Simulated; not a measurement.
# H3S+ (triplet): B3LYP, CAM-B3LYP, wB97M-V over a scan of the scale of all distances, 6-31G

How well do these functionals follow the top wave-function level for H3S+ (triplet) over a scan of the scale of all distances?

The runs use an electronic-structure code, Gaussian basis; 6-31G, all electrons in the functionals.

Plan: B3LYP, CAM-B3LYP, wB97M-V, at 0.870; 1.000; 1.107; 1.278; 1.485; 1.766; 2.006; 2.364.

14 further runs of the same task are left out: 2 for a known fault of the program, 9 that didn't finish, 3 set aside as unsound or not needed. Runs told in other sessions of the task aren't counted.

## Step 1: The geometry

The geometry derives from a PBE0/def2-TZVP stationary point (not a proven minimum). All distances are scaled together.

4 atoms, charge 1, spin multiplicity 3.

Atoms are counted from 1 here; the program's logs count them from 0.

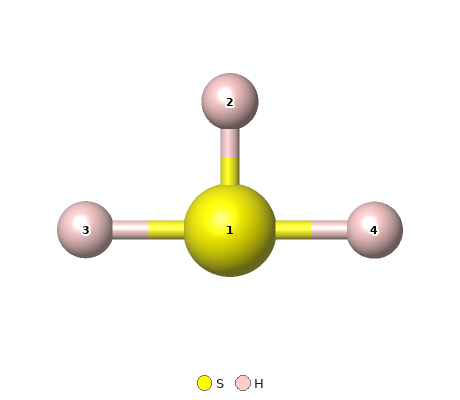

The geometry (sulfur yellow, hydrogen pink); atoms are numbered from 1 in the order of the file.

No dispersion term is added; wB97M-V holds VV10 nonlocal correlation. B3LYP takes the VWN-RPA correlation.

The geometry shown and the zero of energy belong to the point 1.000. The yardstick, FCI, and other wave-function levels (R restricted, U unrestricted, valence and pair active spaces) come from earlier runs.

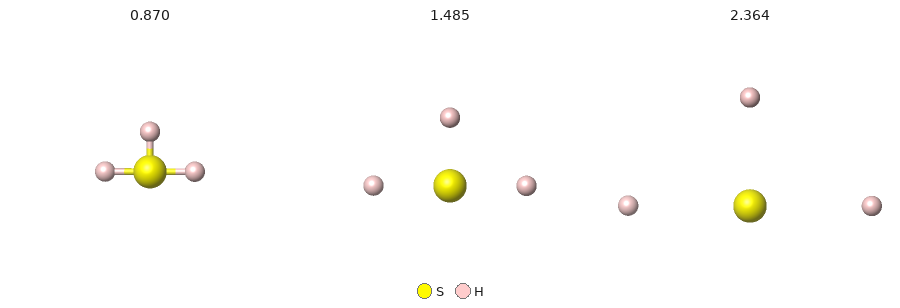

Three points of the scan; sticks are drawn by distance.

## Step 2: B3LYP, 0.870

in.yaml

```yaml
crystal:
  periodic: [false, false, false]
  atoms:
    - {symbol: S, position_ang: [0.000000, -0.034020, 0.000000]}
    - {symbol: H, position_ang: [0.000000, 1.146987, 0.000000]}
    - {symbol: H, position_ang: [0.000000, -0.032358, 1.322510]}
    - {symbol: H, position_ang: [0.000000, -0.032358, -1.322510]}
basis:
  gaussian: {orbitals: 6-31G}
total_charge: 1
magnetization: {spin_polarized: true, initial_magnetization: 2}
hamiltonian: {xc: {name: B3LYP}}
```

Launch:

```bash
dft run in.yaml --threads 1 --pin off --events-out ev --progress --plain --max-ram 2393MiB
```

What it wrote, shortened:

```text
Functional definition: B3LYP
  name "B3LYP"
  cite "Stephens, Devlin, Chabalowski & Frisch, J. Phys. Chem. 98, 11623 (1994) doi:10.1021/j100096a001"
  cite "Becke, Phys. Rev. A 38, 3098 (1988) doi:10.1103/PhysRevA.38.3098"
  cite "Lee, Yang & Parr, Phys. Rev. B 37, 785 (1988) doi:10.1103/PhysRevB.37.785"
  cite "Vosko, Wilk & Nusair, Can. J. Phys. 58, 1200 (1980) doi:10.1139/p80-159"
[...]
236 factors; integrals over basis functions are off by at most 2.5e-4 eV
[...]
mean field -10867.48715379 eV, -399.3727866544 hartree, gradient 7.9e-5 eV, S^2 2.004051; 0 other end points of the search recorded, 0 dependent functions left out
reference -10867.48731437 eV, -399.3727925557 hartree; 10, 8 occupied and 9, 11 virtual orbitals, 236 factors
Total energy: -10867.48731437 eV, -399.3727925557 hartree
```

Run time: 0.49 s. Hardware: 1 thread of AMD EPYC 7B13, shared host.

From the report: ⟨S²⟩ of the determinant 2.004 (pure triplet: 2.00).

## Step 3: B3LYP, 1.000

in.yaml

```yaml
crystal:
  periodic: [false, false, false]
  atoms:
    - {symbol: S, position_ang: [0.000000, -0.039104, 0.000000]}
    - {symbol: H, position_ang: [0.000000, 1.318376, 0.000000]}
    - {symbol: H, position_ang: [0.000000, -0.037193, 1.520127]}
    - {symbol: H, position_ang: [0.000000, -0.037193, -1.520127]}
basis:
  gaussian: {orbitals: 6-31G}
total_charge: 1
magnetization: {spin_polarized: true, initial_magnetization: 2}
hamiltonian: {xc: {name: B3LYP}}
```

The command is unchanged.

What it wrote, shortened:

```text
Functional definition: B3LYP
  name "B3LYP"
  cite "Stephens, Devlin, Chabalowski & Frisch, J. Phys. Chem. 98, 11623 (1994) doi:10.1021/j100096a001"
  cite "Becke, Phys. Rev. A 38, 3098 (1988) doi:10.1103/PhysRevA.38.3098"
  cite "Lee, Yang & Parr, Phys. Rev. B 37, 785 (1988) doi:10.1103/PhysRevB.37.785"
  cite "Vosko, Wilk & Nusair, Can. J. Phys. 58, 1200 (1980) doi:10.1139/p80-159"
[...]
236 factors; integrals over basis functions are off by at most 3.1e-4 eV
[...]
mean field -10869.43788800 eV, -399.4444748143 hartree, gradient 2.5e-5 eV, S^2 2.009135; 0 other end points of the search recorded, 0 dependent functions left out
reference -10869.43805748 eV, -399.4444810427 hartree; 10, 8 occupied and 9, 11 virtual orbitals, 236 factors
Total energy: -10869.43805748 eV, -399.4444810427 hartree
```

Wall time 0.51 s (1 thread of AMD EPYC 7B13, shared host).

From the report: ⟨S²⟩ of the determinant 2.009 (pure triplet: 2.00).

## Step 4: B3LYP, 1.107

in.yaml

```yaml
crystal:
  periodic: [false, false, false]
  atoms:
    - {symbol: S, position_ang: [0.000000, -0.043288, 0.000000]}
    - {symbol: H, position_ang: [0.000000, 1.459442, 0.000000]}
    - {symbol: H, position_ang: [0.000000, -0.041173, 1.682781]}
    - {symbol: H, position_ang: [0.000000, -0.041173, -1.682781]}
basis:
  gaussian: {orbitals: 6-31G}
total_charge: 1
magnetization: {spin_polarized: true, initial_magnetization: 2}
hamiltonian: {xc: {name: B3LYP}}
```

Launched as before.

What it wrote, shortened:

```text
Functional definition: B3LYP
  name "B3LYP"
  cite "Stephens, Devlin, Chabalowski & Frisch, J. Phys. Chem. 98, 11623 (1994) doi:10.1021/j100096a001"
  cite "Becke, Phys. Rev. A 38, 3098 (1988) doi:10.1103/PhysRevA.38.3098"
  cite "Lee, Yang & Parr, Phys. Rev. B 37, 785 (1988) doi:10.1103/PhysRevB.37.785"
  cite "Vosko, Wilk & Nusair, Can. J. Phys. 58, 1200 (1980) doi:10.1139/p80-159"
[...]
236 factors; integrals over basis functions are off by at most 3.5e-4 eV
[...]
mean field -10869.52421336 eV, -399.4476472128 hartree, gradient 1.9e-5 eV, S^2 2.016820; 0 other end points of the search recorded, 0 dependent functions left out
reference -10869.52438778 eV, -399.4476536227 hartree; 10, 8 occupied and 9, 11 virtual orbitals, 236 factors
Total energy: -10869.52438778 eV, -399.4476536227 hartree
```

Wall time 0.45 s (1 thread of AMD EPYC 7B13, shared host).

From the report: ⟨S²⟩ of the determinant 2.017 (pure triplet: 2.00).

From 1.000: -0.086 eV.

## Step 5: B3LYP, 1.278

in.yaml

```yaml
crystal:
  periodic: [false, false, false]
  atoms:
    - {symbol: S, position_ang: [0.000000, -0.049975, 0.000000]}
    - {symbol: H, position_ang: [0.000000, 1.684885, 0.000000]}
    - {symbol: H, position_ang: [0.000000, -0.047533, 1.942722]}
    - {symbol: H, position_ang: [0.000000, -0.047533, -1.942722]}
basis:
  gaussian: {orbitals: 6-31G}
total_charge: 1
magnetization: {spin_polarized: true, initial_magnetization: 2}
hamiltonian: {xc: {name: B3LYP}}
```

Same command.

What it wrote, shortened:

```text
Functional definition: B3LYP
  name "B3LYP"
  cite "Stephens, Devlin, Chabalowski & Frisch, J. Phys. Chem. 98, 11623 (1994) doi:10.1021/j100096a001"
  cite "Becke, Phys. Rev. A 38, 3098 (1988) doi:10.1103/PhysRevA.38.3098"
  cite "Lee, Yang & Parr, Phys. Rev. B 37, 785 (1988) doi:10.1103/PhysRevB.37.785"
  cite "Vosko, Wilk & Nusair, Can. J. Phys. 58, 1200 (1980) doi:10.1139/p80-159"
[...]
236 factors; integrals over basis functions are off by at most 3.8e-4 eV
[...]
mean field -10868.56381257 eV, -399.4123531347 hartree, gradient 1.5e-5 eV, S^2 2.042038; 0 other end points of the search recorded, 0 dependent functions left out
reference -10868.56399331 eV, -399.4123597768 hartree; 10, 8 occupied and 9, 11 virtual orbitals, 236 factors
Total energy: -10868.56399331 eV, -399.4123597768 hartree
```

It took 0.48 s on 1 thread of AMD EPYC 7B13, shared host.

From the report: ⟨S²⟩ of the determinant 2.042 (pure triplet: 2.00).

From 1.000: +0.874 eV.

## Step 6: B3LYP, 1.485

in.yaml

```yaml
crystal:
  periodic: [false, false, false]
  atoms:
    - {symbol: S, position_ang: [0.000000, -0.058069, 0.000000]}
    - {symbol: H, position_ang: [0.000000, 1.957788, 0.000000]}
    - {symbol: H, position_ang: [0.000000, -0.055232, 2.257389]}
    - {symbol: H, position_ang: [0.000000, -0.055232, -2.257389]}
basis:
  gaussian: {orbitals: 6-31G}
total_charge: 1
magnetization: {spin_polarized: true, initial_magnetization: 2}
hamiltonian: {xc: {name: B3LYP}}
```

Launched as before.

What it wrote, shortened:

```text
Functional definition: B3LYP
  name "B3LYP"
  cite "Stephens, Devlin, Chabalowski & Frisch, J. Phys. Chem. 98, 11623 (1994) doi:10.1021/j100096a001"
  cite "Becke, Phys. Rev. A 38, 3098 (1988) doi:10.1103/PhysRevA.38.3098"
  cite "Lee, Yang & Parr, Phys. Rev. B 37, 785 (1988) doi:10.1103/PhysRevB.37.785"
  cite "Vosko, Wilk & Nusair, Can. J. Phys. 58, 1200 (1980) doi:10.1139/p80-159"
[...]
236 factors; integrals over basis functions are off by at most 2.4e-4 eV
[...]
mean field -10866.93410205 eV, -399.3524623777 hartree, gradient 9.1e-6 eV, S^2 2.135917; 3 other end points of the search recorded, 0 dependent functions left out
reference -10866.93429276 eV, -399.3524693862 hartree; 10, 8 occupied and 9, 11 virtual orbitals, 236 factors
Total energy: -10866.93429276 eV, -399.3524693862 hartree
```

It took 0.48 s on 1 thread of AMD EPYC 7B13, shared host.

From the report: ⟨S²⟩ of the determinant 2.136 (pure triplet: 2.00).

From 1.000: +2.504 eV.

## Step 7: B3LYP, 1.766

in.yaml

```yaml
crystal:
  periodic: [false, false, false]
  atoms:
    - {symbol: S, position_ang: [0.000000, -0.069058, 0.000000]}
    - {symbol: H, position_ang: [0.000000, 2.328252, 0.000000]}
    - {symbol: H, position_ang: [0.000000, -0.065683, 2.684544]}
    - {symbol: H, position_ang: [0.000000, -0.065683, -2.684544]}
basis:
  gaussian: {orbitals: 6-31G}
total_charge: 1
magnetization: {spin_polarized: true, initial_magnetization: 2}
hamiltonian: {xc: {name: B3LYP}}
```

The command is unchanged.

What it wrote, shortened:

```text
Functional definition: B3LYP
  name "B3LYP"
  cite "Stephens, Devlin, Chabalowski & Frisch, J. Phys. Chem. 98, 11623 (1994) doi:10.1021/j100096a001"
  cite "Becke, Phys. Rev. A 38, 3098 (1988) doi:10.1103/PhysRevA.38.3098"
  cite "Lee, Yang & Parr, Phys. Rev. B 37, 785 (1988) doi:10.1103/PhysRevB.37.785"
  cite "Vosko, Wilk & Nusair, Can. J. Phys. 58, 1200 (1980) doi:10.1139/p80-159"
[...]
236 factors; integrals over basis functions are off by at most 1.9e-4 eV
[...]
mean field -10865.16716803 eV, -399.2875287504 hartree, gradient 4.9e-6 eV, S^2 2.671561; 13 other end points of the search recorded, 0 dependent functions left out
reference -10865.16738603 eV, -399.2875367615 hartree; 10, 8 occupied and 9, 11 virtual orbitals, 236 factors
Total energy: -10865.16738603 eV, -399.2875367615 hartree
```

Run time: 2.3 s. Hardware: 1 thread of AMD EPYC 7B13, shared host.

From the report: ⟨S²⟩ of the determinant 2.672 (pure triplet: 2.00). The determinant of B3LYP (⟨S²⟩ 2.67) is far from a pure spin state, so its energy mixes those of several spin states; that is harmless only where they are near-degenerate.

From 1.000: +4.271 eV.

## Step 8: B3LYP, 2.006

in.yaml

```yaml
crystal:
  periodic: [false, false, false]
  atoms:
    - {symbol: S, position_ang: [0.000000, -0.078442, 0.000000]}
    - {symbol: H, position_ang: [0.000000, 2.644662, 0.000000]}
    - {symbol: H, position_ang: [0.000000, -0.074609, 3.049375]}
    - {symbol: H, position_ang: [0.000000, -0.074609, -3.049375]}
basis:
  gaussian: {orbitals: 6-31G}
total_charge: 1
magnetization: {spin_polarized: true, initial_magnetization: 2}
hamiltonian: {xc: {name: B3LYP}}
```

The command is unchanged.

What it wrote, shortened:

```text
Functional definition: B3LYP
  name "B3LYP"
  cite "Stephens, Devlin, Chabalowski & Frisch, J. Phys. Chem. 98, 11623 (1994) doi:10.1021/j100096a001"
  cite "Becke, Phys. Rev. A 38, 3098 (1988) doi:10.1103/PhysRevA.38.3098"
  cite "Lee, Yang & Parr, Phys. Rev. B 37, 785 (1988) doi:10.1103/PhysRevB.37.785"
  cite "Vosko, Wilk & Nusair, Can. J. Phys. 58, 1200 (1980) doi:10.1139/p80-159"
[...]
238 factors; integrals over basis functions are off by at most 2.3e-4 eV
[...]
mean field -10864.46931354 eV, -399.2618830707 hartree, gradient 1.8e-5 eV, S^2 3.389946; 13 other end points of the search recorded, 0 dependent functions left out
reference -10864.46956706 eV, -399.2618923874 hartree; 10, 8 occupied and 9, 11 virtual orbitals, 238 factors
Total energy: -10864.46956706 eV, -399.2618923874 hartree
```

Run time: 3.1 s. Hardware: 1 thread of AMD EPYC 7B13, shared host.

From the report: ⟨S²⟩ of the determinant 3.390 (pure triplet: 2.00). The determinant of B3LYP (⟨S²⟩ 3.39) is far from a pure spin state, so its energy mixes those of several spin states; that is harmless only where they are near-degenerate.

From 1.000: +4.968 eV.

## Step 9: B3LYP, 2.364

in.yaml

```yaml
crystal:
  periodic: [false, false, false]
  atoms:
    - {symbol: S, position_ang: [0.000000, -0.092442, 0.000000]}
    - {symbol: H, position_ang: [0.000000, 3.116641, 0.000000]}
    - {symbol: H, position_ang: [0.000000, -0.087924, 3.593580]}
    - {symbol: H, position_ang: [0.000000, -0.087924, -3.593580]}
basis:
  gaussian: {orbitals: 6-31G}
total_charge: 1
magnetization: {spin_polarized: true, initial_magnetization: 2}
hamiltonian: {xc: {name: B3LYP}}
```

Same command.

What it wrote, shortened:

```text
Functional definition: B3LYP
  name "B3LYP"
  cite "Stephens, Devlin, Chabalowski & Frisch, J. Phys. Chem. 98, 11623 (1994) doi:10.1021/j100096a001"
  cite "Becke, Phys. Rev. A 38, 3098 (1988) doi:10.1103/PhysRevA.38.3098"
  cite "Lee, Yang & Parr, Phys. Rev. B 37, 785 (1988) doi:10.1103/PhysRevB.37.785"
  cite "Vosko, Wilk & Nusair, Can. J. Phys. 58, 1200 (1980) doi:10.1139/p80-159"
[...]
239 factors; integrals over basis functions are off by at most 2.4e-4 eV
[...]
mean field -10864.06648025 eV, -399.2470792203 hartree, gradient 5.2e-6 eV, S^2 3.581406; 14 other end points of the search recorded, 0 dependent functions left out
reference -10864.06678073 eV, -399.2470902630 hartree; 10, 8 occupied and 9, 11 virtual orbitals, 239 factors
Total energy: -10864.06678073 eV, -399.2470902630 hartree
```

Wall time 2.3 s (1 thread of AMD EPYC 7B13, shared host).

From the report: ⟨S²⟩ of the determinant 3.581 (pure triplet: 2.00). The determinant of B3LYP (⟨S²⟩ 3.58) is far from a pure spin state, so its energy mixes those of several spin states; that is harmless only where they are near-degenerate.

From 1.000: +5.371 eV.

## Step 10: CAM-B3LYP, 0.870

in.yaml

```yaml
crystal:
  periodic: [false, false, false]
  atoms:
    - {symbol: S, position_ang: [0.000000, -0.034020, 0.000000]}
    - {symbol: H, position_ang: [0.000000, 1.146987, 0.000000]}
    - {symbol: H, position_ang: [0.000000, -0.032358, 1.322510]}
    - {symbol: H, position_ang: [0.000000, -0.032358, -1.322510]}
basis:
  gaussian: {orbitals: 6-31G}
total_charge: 1
magnetization: {spin_polarized: true, initial_magnetization: 2}
hamiltonian: {xc: {name: CAM-B3LYP}}
```

Launched as before.

What it wrote, shortened:

```text
Functional definition: CAM-B3LYP
  name "CAM-B3LYP"
  cite "Yanai, Tew & Handy, Chem. Phys. Lett. 393, 51 (2004) doi:10.1016/j.cplett.2004.06.011"
  cite "Iikura, Tsuneda, Yanai & Hirao, J. Chem. Phys. 115, 3540 (2001) doi:10.1063/1.1383587"
  cite "Becke, Phys. Rev. A 38, 3098 (1988) doi:10.1103/PhysRevA.38.3098"
  cite "Lee, Yang & Parr, Phys. Rev. B 37, 785 (1988) doi:10.1103/PhysRevB.37.785"
[...]
236 factors; integrals over basis functions are off by at most 2.5e-4 eV
108 factors; integrals over basis functions are off by at most 4.5e-6 eV
[...]
mean field -10866.93890496 eV, -399.3526388814 hartree, gradient 1.7e-5 eV, S^2 2.005896; 0 other end points of the search recorded, 0 dependent functions left out
reference -10866.93898262 eV, -399.3526417354 hartree; 10, 8 occupied and 9, 11 virtual orbitals, 236 factors
Total energy: -10866.93898262 eV, -399.3526417354 hartree
```

It took 0.51 s on 1 thread of AMD EPYC 7B13, shared host.

From the report: ⟨S²⟩ of the determinant 2.006 (pure triplet: 2.00).

## Step 11: CAM-B3LYP, 1.000

in.yaml

```yaml
crystal:
  periodic: [false, false, false]
  atoms:
    - {symbol: S, position_ang: [0.000000, -0.039104, 0.000000]}
    - {symbol: H, position_ang: [0.000000, 1.318376, 0.000000]}
    - {symbol: H, position_ang: [0.000000, -0.037193, 1.520127]}
    - {symbol: H, position_ang: [0.000000, -0.037193, -1.520127]}
basis:
  gaussian: {orbitals: 6-31G}
total_charge: 1
magnetization: {spin_polarized: true, initial_magnetization: 2}
hamiltonian: {xc: {name: CAM-B3LYP}}
```

The command is unchanged.

What it wrote, shortened:

```text
Functional definition: CAM-B3LYP
  name "CAM-B3LYP"
  cite "Yanai, Tew & Handy, Chem. Phys. Lett. 393, 51 (2004) doi:10.1016/j.cplett.2004.06.011"
  cite "Iikura, Tsuneda, Yanai & Hirao, J. Chem. Phys. 115, 3540 (2001) doi:10.1063/1.1383587"
  cite "Becke, Phys. Rev. A 38, 3098 (1988) doi:10.1103/PhysRevA.38.3098"
  cite "Lee, Yang & Parr, Phys. Rev. B 37, 785 (1988) doi:10.1103/PhysRevB.37.785"
[...]
236 factors; integrals over basis functions are off by at most 3.1e-4 eV
108 factors; integrals over basis functions are off by at most 5.6e-6 eV
[...]
mean field -10868.84302009 eV, -399.4226138217 hartree, gradient 6.7e-5 eV, S^2 2.013838; 0 other end points of the search recorded, 0 dependent functions left out
reference -10868.84310223 eV, -399.4226168404 hartree; 10, 8 occupied and 9, 11 virtual orbitals, 236 factors
Total energy: -10868.84310223 eV, -399.4226168404 hartree
```

Run time: 0.58 s. Hardware: 1 thread of AMD EPYC 7B13, shared host.

From the report: ⟨S²⟩ of the determinant 2.014 (pure triplet: 2.00).

## Step 12: CAM-B3LYP, 1.107

in.yaml

```yaml
crystal:
  periodic: [false, false, false]
  atoms:
    - {symbol: S, position_ang: [0.000000, -0.043288, 0.000000]}
    - {symbol: H, position_ang: [0.000000, 1.459442, 0.000000]}
    - {symbol: H, position_ang: [0.000000, -0.041173, 1.682781]}
    - {symbol: H, position_ang: [0.000000, -0.041173, -1.682781]}
basis:
  gaussian: {orbitals: 6-31G}
total_charge: 1
magnetization: {spin_polarized: true, initial_magnetization: 2}
hamiltonian: {xc: {name: CAM-B3LYP}}
```

Same command.

What it wrote, shortened:

```text
Functional definition: CAM-B3LYP
  name "CAM-B3LYP"
  cite "Yanai, Tew & Handy, Chem. Phys. Lett. 393, 51 (2004) doi:10.1016/j.cplett.2004.06.011"
  cite "Iikura, Tsuneda, Yanai & Hirao, J. Chem. Phys. 115, 3540 (2001) doi:10.1063/1.1383587"
  cite "Becke, Phys. Rev. A 38, 3098 (1988) doi:10.1103/PhysRevA.38.3098"
  cite "Lee, Yang & Parr, Phys. Rev. B 37, 785 (1988) doi:10.1103/PhysRevB.37.785"
[...]
236 factors; integrals over basis functions are off by at most 3.5e-4 eV
108 factors; integrals over basis functions are off by at most 7.2e-6 eV
[...]
mean field -10868.88238418 eV, -399.4240604257 hartree, gradient 3.1e-5 eV, S^2 2.026205; 0 other end points of the search recorded, 0 dependent functions left out
reference -10868.88246896 eV, -399.4240635410 hartree; 10, 8 occupied and 9, 11 virtual orbitals, 236 factors
Total energy: -10868.88246896 eV, -399.4240635410 hartree
```

Run time: 0.54 s. Hardware: 1 thread of AMD EPYC 7B13, shared host.

From the report: ⟨S²⟩ of the determinant 2.026 (pure triplet: 2.00).

From 1.000: -0.039 eV.

## Step 13: CAM-B3LYP, 1.278

in.yaml

```yaml
crystal:
  periodic: [false, false, false]
  atoms:
    - {symbol: S, position_ang: [0.000000, -0.049975, 0.000000]}
    - {symbol: H, position_ang: [0.000000, 1.684885, 0.000000]}
    - {symbol: H, position_ang: [0.000000, -0.047533, 1.942722]}
    - {symbol: H, position_ang: [0.000000, -0.047533, -1.942722]}
basis:
  gaussian: {orbitals: 6-31G}
total_charge: 1
magnetization: {spin_polarized: true, initial_magnetization: 2}
hamiltonian: {xc: {name: CAM-B3LYP}}
```

Launched as before.

What it wrote, shortened:

```text
Functional definition: CAM-B3LYP
  name "CAM-B3LYP"
  cite "Yanai, Tew & Handy, Chem. Phys. Lett. 393, 51 (2004) doi:10.1016/j.cplett.2004.06.011"
  cite "Iikura, Tsuneda, Yanai & Hirao, J. Chem. Phys. 115, 3540 (2001) doi:10.1063/1.1383587"
  cite "Becke, Phys. Rev. A 38, 3098 (1988) doi:10.1103/PhysRevA.38.3098"
  cite "Lee, Yang & Parr, Phys. Rev. B 37, 785 (1988) doi:10.1103/PhysRevB.37.785"
[...]
236 factors; integrals over basis functions are off by at most 3.8e-4 eV
109 factors; integrals over basis functions are off by at most 8.3e-6 eV
[...]
mean field -10867.83983077 eV, -399.3857472942 hartree, gradient 4.9e-5 eV, S^2 2.067167; 0 other end points of the search recorded, 0 dependent functions left out
reference -10867.83991903 eV, -399.3857505380 hartree; 10, 8 occupied and 9, 11 virtual orbitals, 236 factors
Total energy: -10867.83991903 eV, -399.3857505380 hartree
```

It took 0.54 s on 1 thread of AMD EPYC 7B13, shared host.

From the report: ⟨S²⟩ of the determinant 2.067 (pure triplet: 2.00).

From 1.000: +1.003 eV.

## Step 14: CAM-B3LYP, 1.485

in.yaml

```yaml
crystal:
  periodic: [false, false, false]
  atoms:
    - {symbol: S, position_ang: [0.000000, -0.058069, 0.000000]}
    - {symbol: H, position_ang: [0.000000, 1.957788, 0.000000]}
    - {symbol: H, position_ang: [0.000000, -0.055232, 2.257389]}
    - {symbol: H, position_ang: [0.000000, -0.055232, -2.257389]}
basis:
  gaussian: {orbitals: 6-31G}
total_charge: 1
magnetization: {spin_polarized: true, initial_magnetization: 2}
hamiltonian: {xc: {name: CAM-B3LYP}}
```

Launched as before.

What it wrote, shortened:

```text
Functional definition: CAM-B3LYP
  name "CAM-B3LYP"
  cite "Yanai, Tew & Handy, Chem. Phys. Lett. 393, 51 (2004) doi:10.1016/j.cplett.2004.06.011"
  cite "Iikura, Tsuneda, Yanai & Hirao, J. Chem. Phys. 115, 3540 (2001) doi:10.1063/1.1383587"
  cite "Becke, Phys. Rev. A 38, 3098 (1988) doi:10.1103/PhysRevA.38.3098"
  cite "Lee, Yang & Parr, Phys. Rev. B 37, 785 (1988) doi:10.1103/PhysRevB.37.785"
[...]
236 factors; integrals over basis functions are off by at most 2.4e-4 eV
109 factors; integrals over basis functions are off by at most 1.2e-5 eV
[...]
mean field -10866.12151865 eV, -399.3226004887 hartree, gradient 2.1e-5 eV, S^2 2.229685; 3 other end points of the search recorded, 0 dependent functions left out
reference -10866.12161225 eV, -399.3226039286 hartree; 10, 8 occupied and 9, 11 virtual orbitals, 236 factors
Total energy: -10866.12161225 eV, -399.3226039286 hartree
```

It took 0.84 s on 1 thread of AMD EPYC 7B13, shared host.

From the report: ⟨S²⟩ of the determinant 2.230 (pure triplet: 2.00).

From 1.000: +2.721 eV.

[end of part 1 of 3]
